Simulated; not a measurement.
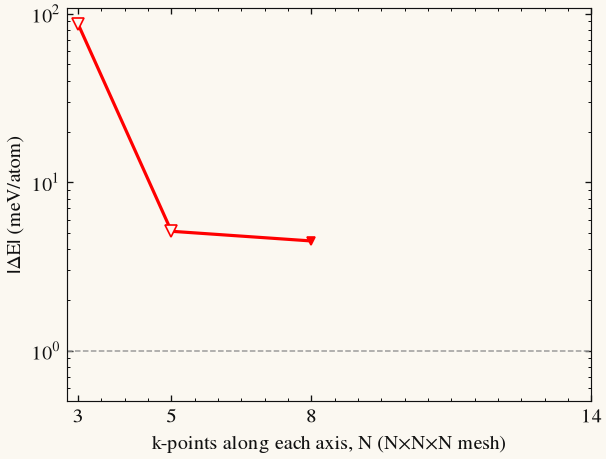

Scan of the k-point mesh.
- system: Rb (Im-3m, 1 atom in the cell)
- method: DFT, PBE, PAW with the program's default frozen-core files, scalar-relativistic; cutoff 420 eV, Fermi–Dirac smearing of 0.05 eV
ΔE is the free energy less its value at the densest setting, 14×14×14.
Dashed lines or grey bands mark the tolerance: 1 meV/atom.
On logarithmic panels, open markers lie below the reference value and filled ones above.

From which setting is the free energy converged to 1 meV/atom?

Answer. The free energy at the last setting but one, 8×8×8, is still more than 1 meV/atom from the densest setting's value, so the scan doesn't show it converged. It is off by 87 meV/atom at 3×3×3, 5.1 meV/atom at 5×5×5 and 4.5 meV/atom at 8×8×8 (on both sides of it).

Time and hardware: 4 timed runs behind this took 1.4 to 5.4 s of wall time each, on one thread (processor not recorded). The program was a development build.
